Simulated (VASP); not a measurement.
# BaCuC: structure and properties in VASP, part 2 of 4

Wanted: the relaxed cell of BaCuC and its properties. The cell is invented: it takes the structure of a Materials Project entry for BaCuGe (space group 187 there), with some of its atoms replaced by other elements, volume scaled by an estimate. It may not be a known or stable phase.

VASP 6.6.1, plane waves and PAW; the level of theory is named at each step.

Still holding for the runs below: This run has no spin polarisation. Its electron count is odd, so without a moment it is a metal by construction. The k-mesh is coarse for a metal.

So far. Step 2 (Rough relaxation of the start cell): It ends with forces that vanish by symmetry and a pressure of 0.01 GPa. The relaxed cell has a = 3.591, c = 4.545 Å (conventional setting).

### Step 3. Relaxing cell and atoms (LDA)

Level of this step: LDA; plane waves and PAW (Ba_sv, Cu, C); invented cell (VASP).

Properties are meant for the cell that this level of theory prefers, so cell and atoms are relaxed first (ISIF = 3) until forces and stress are small; EDIFFG sets the threshold.

INCAR

```
SYSTEM = BaCuC
PREC = Accurate
ENCUT = 520
EDIFF = 1E-06
NELM = 100
ISMEAR = -1
SIGMA = 0.05
LREAL = .FALSE.
ALGO = Normal
GGA = CA
NBANDS = 18
LASPH = .TRUE.
LORBIT = 11
LWAVE = .FALSE.
LCHARG = .FALSE.
IBRION = 2
NSW = 60
ISIF = 3
EDIFFG = -0.01
```

POSCAR

```
BaCuC
1.0
    3.5910159573      0.0000000721      0.0000000000
   -1.7955083401      3.1099111435      0.0000000000
    0.0000000000      0.0000000000      4.5445412231
Ba Cu C
1 1 1
Direct
    0.0000000000      0.0000000000      0.0000000000
    0.3333333300      0.6666666700      0.5000000000
    0.6666666700      0.3333333300      0.5000000000
```

KPOINTS

```
Automatic mesh
0
Gamma
9 9 6
0 0 0
```

Potentials, in the order of the species: Ba_sv, Cu and C (LDA family, release 64).

Launch:

```bash
$ mpirun -np 1 vasp_std
```

The program printed:

```text
[... set-up lines as in an earlier step ...]
 entering main loop
       N       E                     dE             d eps       ncg     rms          rms(c)
DAV:   1     0.177249049061E+03    0.17725E+03   -0.11794E+04  1730   0.165E+03
DAV:   2    -0.308864722671E+01   -0.18034E+03   -0.17274E+03  1840   0.332E+02
DAV:   3    -0.190318114335E+02   -0.15943E+02   -0.15384E+02  2424   0.105E+02
DAV:   4    -0.197421198731E+02   -0.71031E+00   -0.70461E+00  2628   0.191E+01
DAV:   5    -0.197559550743E+02   -0.13835E-01   -0.13812E-01  2432   0.228E+00    0.207E+01
DAV:   6    -0.247453292009E+02   -0.49894E+01   -0.16853E+02  2280   0.268E+02    0.170E+01
DAV:   7    -0.157652198974E+02    0.89801E+01   -0.23553E+01  2158   0.171E+02    0.643E+00
DAV:   8    -0.152441725761E+02    0.52105E+00   -0.81174E+00  2426   0.572E+01    0.358E+00
DAV:   9    -0.152671146811E+02   -0.22942E-01   -0.21420E+00  2330   0.344E+01    0.202E+00
DAV:  10    -0.151917006204E+02    0.75414E-01   -0.38531E-01  2100   0.159E+01    0.181E-01
DAV:  11    -0.151941944594E+02   -0.24938E-02   -0.30504E-02  2098   0.113E+00    0.125E-01
DAV:  12    -0.151946120513E+02   -0.41759E-03   -0.34551E-03  2486   0.145E+00    0.159E-01
DAV:  13    -0.151941548626E+02    0.45719E-03   -0.32287E-03  2126   0.142E+00    0.358E-02
DAV:  14    -0.151941481764E+02    0.66861E-05   -0.18149E-04  2762   0.194E-01    0.170E-02
DAV:  15    -0.151941459141E+02    0.22623E-05   -0.82534E-06  2674   0.290E-02    0.986E-03
DAV:  16    -0.151941442181E+02    0.16960E-05   -0.80270E-06  1986   0.753E-02    0.104E-03
DAV:  17    -0.151941442681E+02   -0.49933E-07   -0.67017E-07  1050   0.833E-03
   1 F= -.15194144E+02 E0= -.15187644E+02  d E =-.151941E+02
 curvature:   0.00 expect dE= 0.000E+00 dE for cont linesearch  0.000E+00
 trial: gam= 0.00000 g(F)=  0.931E-44 g(S)=  0.939E-03 ort = 0.000E+00 (trialstep = 0.100E+01)
 search vector abs. value=  0.939E-03
 bond charge predicted
       N       E                     dE             d eps       ncg     rms          rms(c)
DAV:   1    -0.151966239616E+02   -0.24797E-02   -0.93320E-02  1964   0.257E+00    0.274E-01
DAV:   2    -0.151954629170E+02    0.11610E-02   -0.29364E-03  2470   0.899E-01    0.162E-01
DAV:   3    -0.151950921001E+02    0.37082E-03   -0.24269E-03  2052   0.117E+00    0.129E-01
DAV:   4    -0.151947907128E+02    0.30139E-03   -0.10183E-03  2010   0.835E-01    0.152E-02
DAV:   5    -0.151947929484E+02   -0.22356E-05   -0.65227E-05  2688   0.938E-02    0.898E-03
DAV:   6    -0.151947925940E+02    0.35438E-06   -0.19568E-06  1398   0.175E-02
   2 F= -.15194793E+02 E0= -.15188322E+02  d E =-.648326E-03
 trial-energy change:   -0.000648  1 .order   -0.000657   -0.000939   -0.000375
 step:   1.7979(harm=  1.6637)  dis= 0.00000  next Energy=   -15.194938 (dE=-0.793E-03)
 bond charge predicted
       N       E                     dE             d eps       ncg     rms          rms(c)
DAV:   1    -0.151960560659E+02   -0.12631E-02   -0.59250E-02  1964   0.205E+00    0.218E-01
DAV:   2    -0.151953135147E+02    0.74255E-03   -0.17604E-03  2422   0.669E-01    0.128E-01
DAV:   3    -0.151950728772E+02    0.24064E-03   -0.14950E-03  2092   0.902E-01    0.101E-01
DAV:   4    -0.151948918235E+02    0.18105E-03   -0.64852E-04  1992   0.667E-01    0.123E-02
DAV:   5    -0.151948931239E+02   -0.13004E-05   -0.41017E-05  2700   0.781E-02    0.717E-03
DAV:   6    -0.151948928879E+02    0.23602E-06   -0.11249E-06  1184   0.143E-02
   3 F= -.15194893E+02 E0= -.15188431E+02  d E =-.748620E-03
 curvature:  -0.80 expect dE=-0.883E-05 dE for cont linesearch -0.707E-05
 trial: gam= 0.00000 g(F)=  0.160E-44 g(S)=  0.111E-04 ort =-0.912E-04 (trialstep = 0.116E+01)
 search vector abs. value=  0.111E-04
 reached required accuracy - stopping structural energy minimisation
```

Wall time 99 s (1 MPI rank of AMD EPYC 7R43, shared host); peak memory 0.16 GiB.

OUTCAR, selected parts (step 3):

```text
  LATTYP: Found a hexagonal cell.
 ALAT       =     3.5910159573
 C/A-ratio  =     1.2655307793

The static configuration has the point symmetry D_3h.

 Found     48 irreducible k-points:

   k-points           NKPTS =     48   k-points in BZ     NKDIM =     48   number of bands    NBANDS=     18

   dimension x,y,z NGX =    28 NGY =   28 NGZ =   36
   dimension x,y,z NGXF=    56 NGYF=   56 NGZF=   72

   ENCUT  =  520.0 eV  38.22 Ry    6.18 a.u.   6.68  6.68  8.45*2*pi/ulx,y,z

   NELECT =      25.0000    total number of electrons

 E-fermi :   4.9117

 k-point     1 :       0.0000    0.0000    0.0000
  band No.  band energies     occupation
    ...
      7       0.6819      2.00000
      8       1.3729      2.00000
      9       1.7732      2.00000
     10       1.7732      2.00000
     11       4.6411      1.99112
     12       5.4348      0.00006
     13       6.0875      0.00000
     14       6.0875      0.00000
     15       8.1355      0.00000
     16       9.1984      0.00000
    ...

 k-point     2 :       0.1111    0.0000    0.0000
  band No.  band energies     occupation
    ...
      7       0.7572      2.00000
      8       1.4615      2.00000
      9       1.7449      2.00000
     10       1.7590      2.00000
     11       4.4604      1.99976
     12       5.3415      0.00037
     13       5.8102      0.00000
     14       6.0395      0.00000
     15       8.6573      0.00000
     16       8.9452      0.00000
    ...

  Total        0.0016188      0.0016188     -0.0261296     -0.0000000      0.0000000      0.0000000
  in kB        0.0510641      0.0510641     -0.8242384     -0.0000000      0.0000000      0.0000000
  external PRESSURE =      -0.2407034 kB  Pullay stress =       0.0000000 kB

  energy-cutoff  :      520.00
  volume of cell :       50.79
      direct lattice vectors                 reciprocal lattice vectors
     3.581744211  0.000000073 -0.000000000     0.279193580  0.161192516 -0.000000000
    -1.790872465  3.101881574  0.000000000    -0.000000007  0.322384967  0.000000000
     0.000000000 -0.000000000  4.571618351     0.000000000 -0.000000000  0.218740919

 POSITION                                       TOTAL-FORCE (eV/Angst)
 -----------------------------------------------------------------------------------
      0.00000      0.00000     -0.00000         0.000000     -0.000000     -0.000000
     -0.00000      2.06792      2.28581         0.000000      0.000000     -0.000000
      1.79087      1.03396      2.28581        -0.000000      0.000000      0.000000
 -----------------------------------------------------------------------------------
    total drift:                                0.000002     -0.000001      0.000000

  FREE ENERGIE OF THE ION-ELECTRON SYSTEM (eV)
  ---------------------------------------------------
  free  energy   TOTEN  =       -15.1948928879 eV

  energy  without entropy=      -15.1819688334  energy(sigma->0) =      -15.18843086

 total charge
# of ion       s       p       d       tot
------------------------------------------
    1        2.040   5.558   0.541   8.139
    2        0.539   0.442   9.116  10.097
    3        0.870   1.325   0.000   2.194
--------------------------------------------------
tot          3.449   7.325   9.657  20.430

[... 2 parts as in an earlier step ...]

[... 7 further parts left out ...]
```

Relaxation path:

```
step  energy less that of the first step (eV)  largest force (eV/Å)  pressure (GPa)  volume (Å³)
   1                                   0.0000                0.0000            0.03        50.75
   2                                  -0.0006                0.0000            0.02        50.77
   3                                  -0.0007                0.0000           -0.02        50.79
```

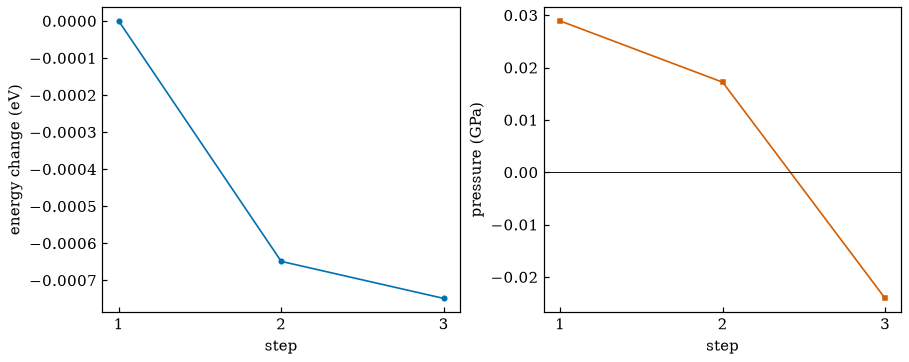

Energy and pressure along the relaxation.

```
conventional cell, symmetrised  before  after  change
                         a (Å)   3.591  3.582  -0.3 %
                         b (Å)   3.591  3.582  -0.3 %
                         c (Å)   4.545  4.572  +0.6 %
              volume (Å³/atom)   16.92  16.93  +0.1 %
```

The relaxed structure:

```cif
data_structure
_symmetry_space_group_name_H-M 'P 1'
_symmetry_Int_Tables_number 1
_cell_length_a 3.5817
_cell_length_b 3.5817
_cell_length_c 4.5716
_cell_angle_alpha 90.000
_cell_angle_beta 90.000
_cell_angle_gamma 120.000
_cell_volume 50.79
loop_
_atom_site_label
_atom_site_type_symbol
_atom_site_fract_x
_atom_site_fract_y
_atom_site_fract_z
_atom_site_occupancy
Ba1 Ba 0.00000 0.00000 0.00000 1
Cu2 Cu 0.33333 0.66667 0.50000 1
C3 C 0.66667 0.33333 0.50000 1
```

Numbers from this step:

| Quantity | Value |
| --- | --- |
| irreducible k-points | 48 |
| energy at zero smearing | -15.19 eV |
| Fermi energy | 4.912 eV |
| pressure | -0.02407 GPa |
| SCF cycles over all ionic steps | 29 |

It ends with forces that vanish by symmetry and a pressure of -0.02 GPa.

### Step 4. Single point with fields (LDA)

A single point on the relaxed cell gives a clean self-consistent state, with density, ELF and potential written out.

Changes to INCAR since step 3:

```diff
@@ -14,6 +14,5 @@
 LWAVE = .FALSE.
-LCHARG = .FALSE.
-IBRION = 2
-NSW = 60
-ISIF = 3
-EDIFFG = -0.01
+LCHARG = .TRUE.
+ISIF = 2
+LELF = .TRUE.
+LVHAR = .TRUE.
```

POSCAR

```
BaCuC
1.0
    3.5817442111      0.0000000728      0.0000000000
   -1.7908724653      3.1018815743      0.0000000000
    0.0000000000      0.0000000000      4.5716183506
Ba Cu C
1 1 1
Direct
    0.0000000000      0.0000000000      0.0000000000
    0.3333333300      0.6666666700      0.5000000000
    0.6666666700      0.3333333300      0.5000000000
```

KPOINTS is that of step 3.

Launch:

```bash
$ mpirun -np 1 vasp_std
```

The program printed:

```text
[... set-up lines as in an earlier step ...]
 entering main loop
       N       E                     dE             d eps       ncg     rms          rms(c)
DAV:   1     0.179586685128E+03    0.17959E+03   -0.11823E+04  1730   0.165E+03
DAV:   2    -0.342832237768E+01   -0.18302E+03   -0.17601E+03  1880   0.337E+02
DAV:   3    -0.190805615538E+02   -0.15652E+02   -0.15060E+02  2438   0.104E+02
DAV:   4    -0.197596632547E+02   -0.67910E+00   -0.67356E+00  2620   0.190E+01
DAV:   5    -0.197797084225E+02   -0.20045E-01   -0.20021E-01  2528   0.266E+00    0.209E+01
DAV:   6    -0.250268629651E+02   -0.52472E+01   -0.17329E+02  2272   0.272E+02    0.171E+01
DAV:   7    -0.158152264917E+02    0.92116E+01   -0.24002E+01  2200   0.176E+02    0.655E+00
DAV:   8    -0.152423557789E+02    0.57287E+00   -0.83482E+00  2382   0.584E+01    0.359E+00
DAV:   9    -0.152702406668E+02   -0.27885E-01   -0.22052E+00  2304   0.346E+01    0.204E+00
DAV:  10    -0.151925133411E+02    0.77727E-01   -0.38905E-01  2176   0.157E+01    0.179E-01
DAV:  11    -0.151949659335E+02   -0.24526E-02   -0.29871E-02  2046   0.110E+00    0.128E-01
DAV:  12    -0.151952113316E+02   -0.24540E-03   -0.32963E-03  2730   0.132E+00    0.128E-01
DAV:  13    -0.151949029106E+02    0.30842E-03   -0.18620E-03  2396   0.100E+00    0.142E-02
DAV:  14    -0.151949116002E+02   -0.86896E-05   -0.10378E-04  2688   0.743E-02    0.176E-02
DAV:  15    -0.151949065506E+02    0.50496E-05   -0.14121E-05  2594   0.901E-02    0.335E-03
DAV:  16    -0.151949063875E+02    0.16308E-06   -0.11375E-06  1150   0.191E-02
   1 F= -.15194906E+02 E0= -.15188444E+02  d E =-.129252E-01
```

The job ended after 61 s (1 MPI rank; peak memory 0.15 GiB).

OUTCAR, selected parts (step 4):

```text
  LATTYP: Found a hexagonal cell.
 ALAT       =     3.5817442111
 C/A-ratio  =     1.2763665078

The static configuration has the point symmetry D_3h.

 Found     48 irreducible k-points:

   ENCUT  =  520.0 eV  38.22 Ry    6.18 a.u.   6.66  6.66  8.50*2*pi/ulx,y,z

   NELECT =      25.0000    total number of electrons

 E-fermi :   4.9117

 k-point     1 :       0.0000    0.0000    0.0000
  band No.  band energies     occupation
    ...
      7       0.6820      2.00000
      8       1.3730      2.00000
      9       1.7734      2.00000
     10       1.7734      2.00000
     11       4.6411      1.99112
     12       5.4349      0.00006
     13       6.0875      0.00000
     14       6.0875      0.00000
     15       8.1355      0.00000
     16       9.1983      0.00000
    ...

 k-point     2 :       0.1111    0.0000    0.0000
  band No.  band energies     occupation
    ...
      7       0.7574      2.00000
      8       1.4616      2.00000
      9       1.7451      2.00000
     10       1.7592      2.00000
     11       4.4604      1.99976
     12       5.3415      0.00037
     13       5.8102      0.00000
     14       6.0395      0.00000
     15       8.6573      0.00000
     16       8.9452      0.00000
    ...

  Total       -0.0093326     -0.0093326     -0.0399320      0.0000000     -0.0000000     -0.0000000
  in kB       -0.2943888     -0.2943888     -1.2596258      0.0000000     -0.0000000     -0.0000000
  external PRESSURE =      -0.6161345 kB  Pullay stress =       0.0000000 kB

  energy-cutoff  :      520.00
  volume of cell :       50.79
      direct lattice vectors                 reciprocal lattice vectors
     3.581744211  0.000000073  0.000000000     0.279193580  0.161192516  0.000000000
    -1.790872465  3.101881574  0.000000000    -0.000000007  0.322384967  0.000000000
     0.000000000  0.000000000  4.571618351     0.000000000  0.000000000  0.218740919

 POSITION                                       TOTAL-FORCE (eV/Angst)
 -----------------------------------------------------------------------------------
      0.00000      0.00000      0.00000         0.000000     -0.000000      0.000000
     -0.00000      2.06792      2.28581        -0.000000     -0.000000      0.000000
      1.79087      1.03396      2.28581         0.000000      0.000000      0.000000
 -----------------------------------------------------------------------------------
    total drift:                                0.000003     -0.000001      0.000000

  FREE ENERGIE OF THE ION-ELECTRON SYSTEM (eV)
  ---------------------------------------------------
  free  energy   TOTEN  =       -15.1949063875 eV

  energy  without entropy=      -15.1819811669  energy(sigma->0) =      -15.18844378

[... 6 parts as in an earlier step ...]

[... 5 further parts left out ...]
```

This step gave:

- SCF cycles: 16
- pressure: -0.06161 GPa

Valence electrons inside each PAW sphere by angular momentum. Sphere charges, by row:

```
atom  s (e)  p (e)  d (e)  tot (e)
 Ba1   2.04  5.558  0.541    8.139
 Cu2  0.539  0.442  9.116     10.1
  C3   0.87  1.325      0    2.194
```

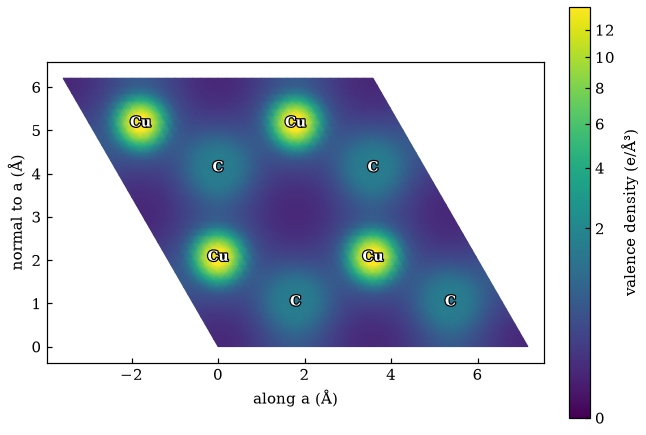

Valence density in the ab plane at fractional z = 0.500, with atoms of Cu and C within 0.2 Å of it. It is the smooth field of the valence electrons, not physical close to the nuclei. The colour scale is stretched toward low values.

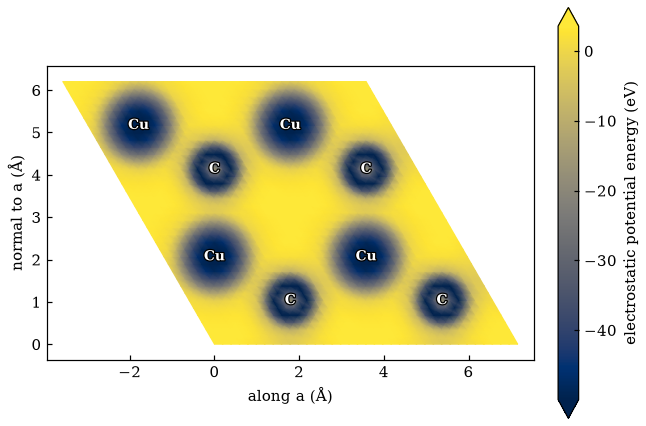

Electrostatic potential energy in the ab plane at fractional z = 0.500, with atoms of Cu and C within 0.2 Å of it. With pseudopotentials it is smooth inside the atoms' cores, unlike the true potential.

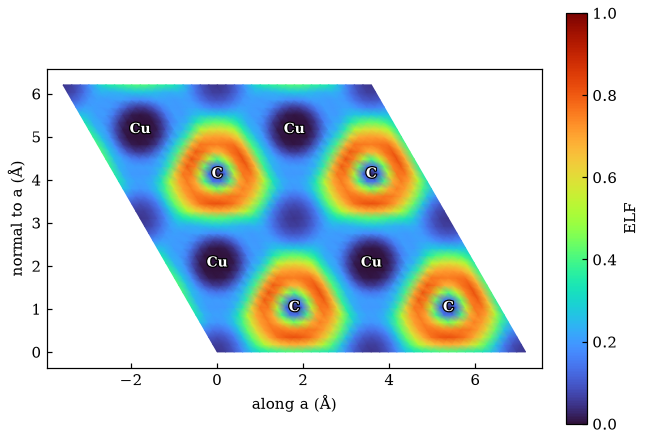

ELF in the ab plane at fractional z = 0.500, with atoms of Cu and C within 0.2 Å of it. It is the smooth field of the valence electrons, not physical close to the nuclei.

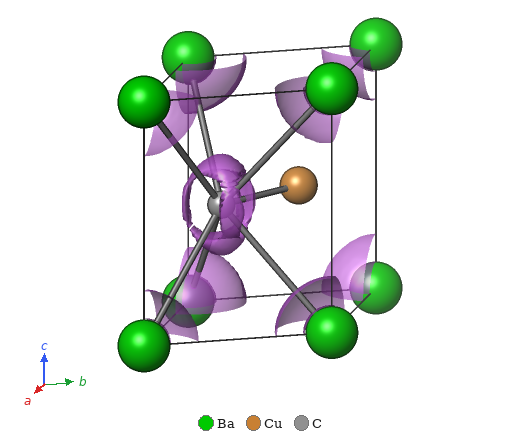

Surface of ELF = 0.8. Bonds to atoms that aren't drawn are left out.

In this run the pressure is -0.06 GPa, small enough to go on.

[end of part 2 of 4]

[Lines on the potential files, build, host, timing and source positions are cut from VASP's logs without a mark.]

[Logs are printed without paths, hosts, clocks, repeated set-up lines and the standing remarks that a program may print on its own settings, such as how far it seeks lower states.]

[Hosts, paths, dates, database ids (printed as entryN), source tags and the programs' standing remarks are cut or masked in the printed files.]

[A measured line is paired with the nearest computed mode of its activity, which favours agreement.]

[In band tables of VASP the shares of atoms and orbitals are scaled to a sum of 1 inside the atoms' spheres.]
